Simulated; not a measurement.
## C₅H₆MoN₂O₂: geometry relaxation (part 1 of 2)

System: C₅H₆MoN₂O₂ (MoCp(NO)2H), multiplicity 3.
Method: UKS PBE0-D4/def2-SVP.

The geometry: PBE0-D4/def2-SVP start. Figures and captions count atoms from 1; the log counts them from 0 in places.

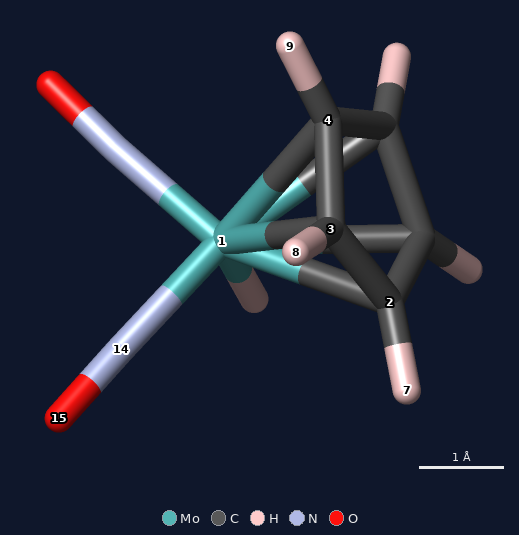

**Figure 1.** The input geometry (stick view, seen at a tilt; atoms are numbered from 1 in the order of the input). Sticks mark near contacts. Bond lengths as drawn: C–C 1.42 to 1.43 Å, C–H 1.09 Å, C–Mo 2.35 to 2.39 Å, H–Mo 1.69 Å, Mo–N 1.81 Å and N–O 1.16 Å.

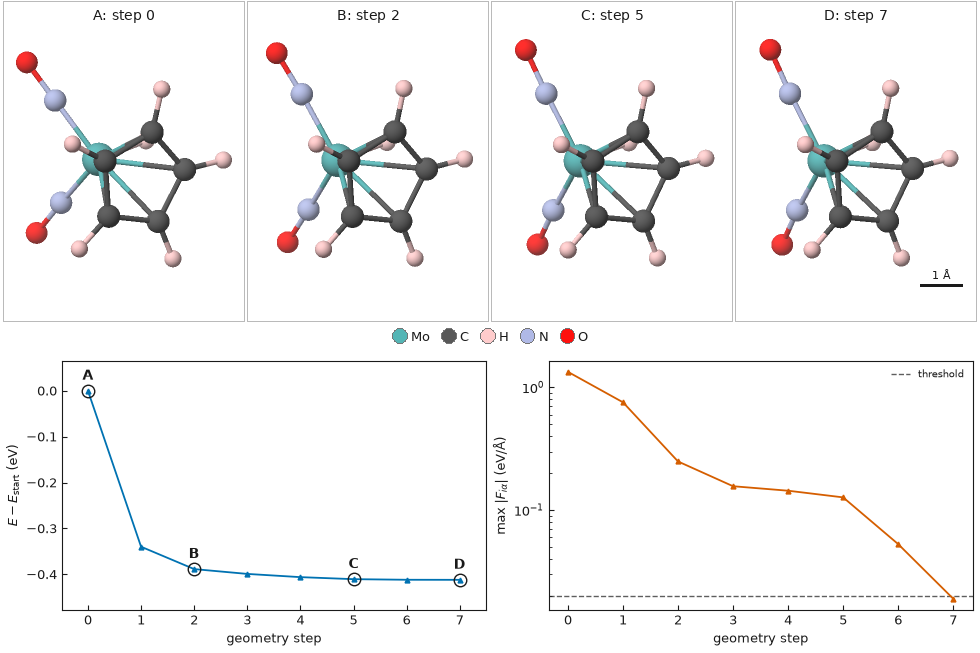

**Figure 2.** Frames of the relaxation (ball-and-stick view, seen at a tilt) above the curves, on which the letters mark them (the first geometry is step 0 here and step 1 in the log).

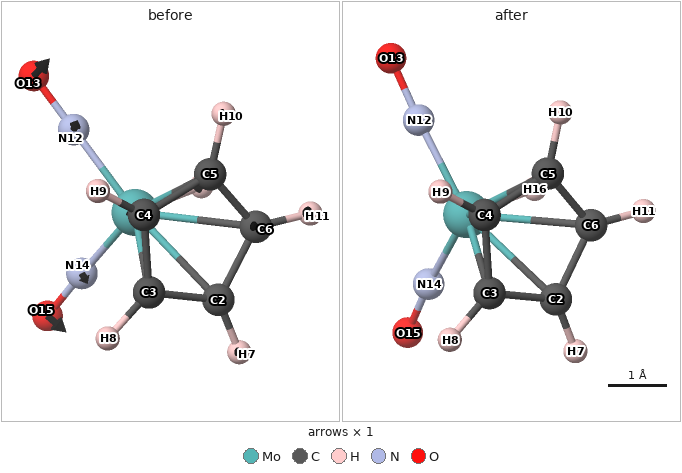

**Figure 3.** Before (left) and after (right) the relaxation, at one scale (ball-and-stick view, seen at a tilt). The black arrows give the displacements, at true length. After 7 geometry steps the energy has fallen by 0.412 eV. Largest force component: 1.3 eV/Å at the start, 0.019 eV/Å at the end. The atom that moves furthest after the best rigid fit is O15 (0.45 Å). By element the largest moves are O 0.45 Å, H 0.22 Å, N 0.21 Å, Mo 0.18 Å, C 0.15 Å. Among the contacts that change: Mo1–N12 1.811 → 1.856 Å, Mo1–C3 2.354 → 2.317 Å, Mo1–C6 2.388 → 2.359 Å, Mo1–H16 1.686 → 1.666 Å. (Atoms are counted from 1 in the order of the input.)

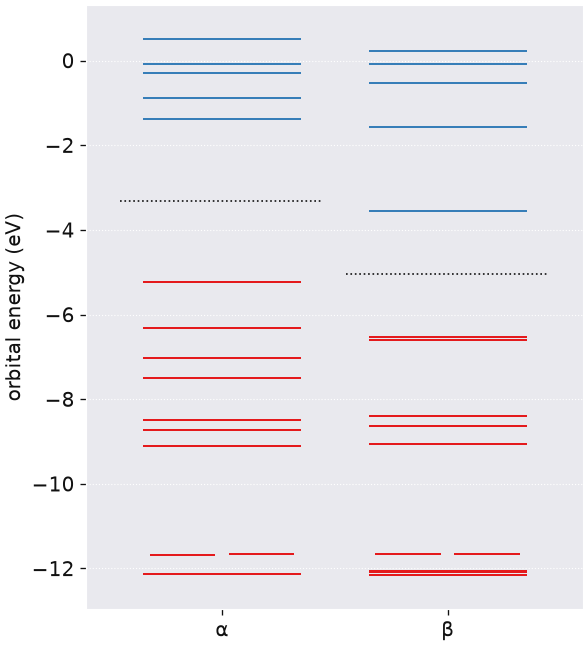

**Figure 4.** Orbital energies near the frontier for α and β spins; the dotted line parts filled from empty levels, and levels within 0.02 eV of each other stand side by side. α: highest filled −5.24 eV, lowest empty −1.38 eV, 3.86 eV apart; β: highest filled −6.52 eV, lowest empty −3.55 eV, 2.97 eV apart.

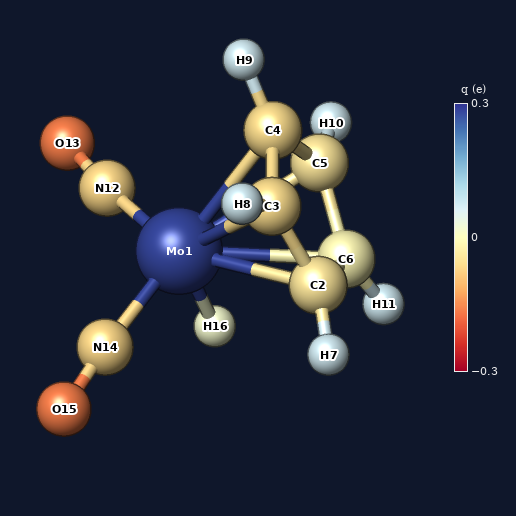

**Figure 5.** Mulliken charges, as the colour of each atom (ball-and-stick view, seen at a tilt; atoms are numbered from 1 in the order of the input; Mulliken charges depend strongly on the basis). By element: Mo +0.28, C −0.06 to −0.01, H +0.02 to +0.08, N −0.07 and O −0.16 e.

The input and output of the run follow.

Input
```yaml
crystal:
  periodic: [false, false, false]
  atoms:
    - {symbol: Mo, position_ang: [0.014713, 0.018136, -0.875232]}
    - {symbol: C, position_ang: [-1.273535, 0.084849, 1.120042]}
    - {symbol: C, position_ang: [-0.237755, 1.057961, 1.221887]}
    - {symbol: C, position_ang: [1.007563, 0.373918, 1.229422]}
    - {symbol: C, position_ang: [0.742529, -1.022927, 1.132901]}
    - {symbol: C, position_ang: [-0.664754, -1.196875, 1.064646]}
    - {symbol: H, position_ang: [-2.343829, 0.286321, 1.096609]}
    - {symbol: H, position_ang: [-0.377290, 2.135870, 1.295528]}
    - {symbol: H, position_ang: [1.991409, 0.834685, 1.310091]}
    - {symbol: H, position_ang: [1.487027, -1.818087, 1.121061]}
    - {symbol: H, position_ang: [-1.187142, -2.148486, 0.987937]}
    - {symbol: N, position_ang: [1.445101, -0.132547, -1.976336]}
    - {symbol: O, position_ang: [2.411345, -0.212255, -2.615269]}
    - {symbol: N, position_ang: [-0.849803, 1.155728, -1.988629]}
    - {symbol: O, position_ang: [-1.414739, 1.936867, -2.635811]}
    - {symbol: H, position_ang: [-0.750832, -1.353171, -1.488857]}
basis:
  gaussian: {orbitals: def2-SVP}
magnetization: {spin_polarized: true, initial_magnetization: 2}
hamiltonian: {xc: pbe0, dispersion: d4}
scf: {lower_state_search: "off"}
output: {orbitals: {seedname: orbitals}}
relax: {f_tol: 0.02, max_steps: 100}
```

Run as:
```bash
dft run in.yaml --threads 4 --pin off --events-out ev --progress --plain --max-ram 4787MiB
```

What the program printed
```
Functional definition: PBE0
  name "PBE0"
  cite "Adamo & Barone, J. Chem. Phys. 110, 6158 (1999) doi:10.1063/1.478522"
  cite "Perdew, Burke & Ernzerhof, Phys. Rev. Lett. 77, 3865 (1996) doi:10.1103/PhysRevLett.77.3865"
  parent pbe
  parameter a = 0.25
  parameter kappa = 0.804
  parameter beta = 0.06672455060314922
  exchange = (1 - a)*pbe_x(kappa = kappa, mu = beta*pi^2/3) + a*exact_x
  correlation = pbe_c(beta = beta)
these checks for a lower state are left out or cut short: stability, starts, cluster_reference, orbital_swaps, neighbouring_geometries, increment
2129 factors; integrals over basis functions are off by at most 3.9e-4 eV
mean field evaluation 1: about -14179.9714 eV, gradient 3.6e1 eV
mean field evaluation 2: about -14177.0505 eV, gradient 4.4e1 eV
mean field evaluation 4: about -14186.4559 eV, gradient 9.5e0 eV
mean field evaluation 8: about -14186.8672 eV, gradient 3.4e-1 eV
mean field evaluation 16: about -14187.0228 eV, gradient 1.1e-2 eV
mean field evaluation 32: about -14187.0228 eV, gradient 1.3e-4 eV
mean field -14187.02284746 eV, -521.3634733345 hartree, gradient 4.7e-6 eV, S^2 2.159465; 0 other end points of the search recorded, 0 dependent functions left out
the calculation of the forces begins
reference -14187.02290148 eV, -521.3634753199 hartree; 41, 39 occupied and 146, 148 virtual orbitals, 2129 factors
relax step   1: F+E_penalty+E_count = -14187.48023107 eV  Δ(F+E_penalty+E_count) = +0.000e0 eV  max|allowed force component| = 1.338e0 eV/Å  Δτ_max = 0.0000 Å  (35 SCF iters, accepted)
these checks for a lower state are left out or cut short: stability, starts, cluster_reference, orbital_swaps, neighbouring_geometries, increment
2129 factors; integrals over basis functions are off by at most 3.9e-4 eV
mean field -14187.36747692 eV, -521.3761382337 hartree, gradient 7.8e-6 eV, S^2 2.178264; 0 other end points of the search recorded, 0 dependent functions left out
the calculation of the forces begins
reference -14187.36753044 eV, -521.3761402004 hartree; 41, 39 occupied and 146, 148 virtual orbitals, 2129 factors
relax step   2: F+E_penalty+E_count = -14187.82005795 eV  Δ(F+E_penalty+E_count) = -3.398e-1 eV  max|allowed force component| = 7.555e-1 eV/Å  Δτ_max = 0.1995 Å  (35 SCF iters, accepted)
these checks for a lower state are left out or cut short: stability, starts, cluster_reference, orbital_swaps, neighbouring_geometries, increment
2129 factors; integrals over basis functions are off by at most 3.9e-4 eV
mean field -14187.41326630 eV, -521.3778209624 hartree, gradient 1.7e-6 eV, S^2 2.170242; 0 other end points of the search recorded, 0 dependent functions left out
the calculation of the forces begins
reference -14187.41331978 eV, -521.3778229276 hartree; 41, 39 occupied and 146, 148 virtual orbitals, 2129 factors
relax step   3: F+E_penalty+E_count = -14187.86883959 eV  Δ(F+E_penalty+E_count) = -4.878e-2 eV  max|allowed force component| = 2.490e-1 eV/Å  Δτ_max = 0.1042 Å  (35 SCF iters, accepted)
these checks for a lower state are left out or cut short: stability, starts, cluster_reference, orbital_swaps, neighbouring_geometries, increment
2129 factors; integrals over basis functions are off by at most 3.9e-4 eV
mean field evaluation 64: about -14187.4222 eV, gradient 2.3e-1 eV
mean field -14187.42265942 eV, -521.3781661532 hartree, gradient 6.5e-6 eV, S^2 2.168062; 0 other end points of the search recorded, 0 dependent functions left out
the calculation of the forces begins
reference -14187.42271295 eV, -521.3781681206 hartree; 41, 39 occupied and 146, 148 virtual orbitals, 2129 factors
relax step   4: F+E_penalty+E_count = -14187.87932306 eV  Δ(F+E_penalty+E_count) = -1.048e-2 eV  max|allowed force component| = 1.565e-1 eV/Å  Δτ_max = 0.0547 Å  (31 SCF iters, accepted)
these checks for a lower state are left out or cut short: stability, starts, cluster_reference, orbital_swaps, neighbouring_geometries, increment
2129 factors; integrals over basis functions are off by at most 3.9e-4 eV
mean field -14187.42928272 eV, -521.3784095550 hartree, gradient 4.2e-6 eV, S^2 2.167991; 0 other end points of the search recorded, 0 dependent functions left out
the calculation of the forces begins
reference -14187.42933625 eV, -521.3784115221 hartree; 41, 39 occupied and 146, 148 virtual orbitals, 2129 factors
relax step   5: F+E_penalty+E_count = -14187.88634489 eV  Δ(F+E_penalty+E_count) = -7.022e-3 eV  max|allowed force component| = 1.438e-1 eV/Å  Δτ_max = 0.0554 Å  (29 SCF iters, accepted)
these checks for a lower state are left out or cut short: stability, starts, cluster_reference, orbital_swaps, neighbouring_geometries, increment
2129 factors; integrals over basis functions are off by at most 3.9e-4 eV
mean field -14187.43372715 eV, -521.3785728849 hartree, gradient 5.0e-6 eV, S^2 2.169017; 0 other end points of the search recorded, 0 dependent functions left out
the calculation of the forces begins
reference -14187.43378063 eV, -521.3785748503 hartree; 41, 39 occupied and 146, 148 virtual orbitals, 2129 factors
relax step   6: F+E_penalty+E_count = -14187.89076316 eV  Δ(F+E_penalty+E_count) = -4.418e-3 eV  max|allowed force component| = 1.269e-1 eV/Å  Δτ_max = 0.0503 Å  (29 SCF iters, accepted)
these checks for a lower state are left out or cut short: stability, starts, cluster_reference, orbital_swaps, neighbouring_geometries, increment
2129 factors; integrals over basis functions are off by at most 3.9e-4 eV
mean field -14187.43508082 eV, -521.3786226313 hartree, gradient 3.5e-6 eV, S^2 2.168209; 0 other end points of the search recorded, 0 dependent functions left out
the calculation of the forces begins
reference -14187.43513425 eV, -521.3786245949 hartree; 41, 39 occupied and 146, 148 virtual orbitals, 2129 factors
relax step   7: F+E_penalty+E_count = -14187.89207937 eV  Δ(F+E_penalty+E_count) = -1.316e-3 eV  max|allowed force component| = 5.282e-2 eV/Å  Δτ_max = 0.0177 Å  (31 SCF iters, accepted)
these checks for a lower state are left out or cut short: stability, starts, cluster_reference, orbital_swaps, neighbouring_geometries, increment
2129 factors; integrals over basis functions are off by at most 3.9e-4 eV
mean field -14187.43528945 eV, -521.3786302983 hartree, gradient 3.9e-6 eV, S^2 2.167989; 0 other end points of the search recorded, 0 dependent functions left out
the calculation of the forces begins
reference -14187.43534288 eV, -521.3786322618 hartree; 41, 39 occupied and 146, 148 virtual orbitals, 2129 factors
```

Timing: the PBE0-D4/def2-SVP relaxation behind this (16 atoms in its input) needed 66 s of wall time on 4 threads of Arm Neoverse V2. The host was shared, and the program was a development build.
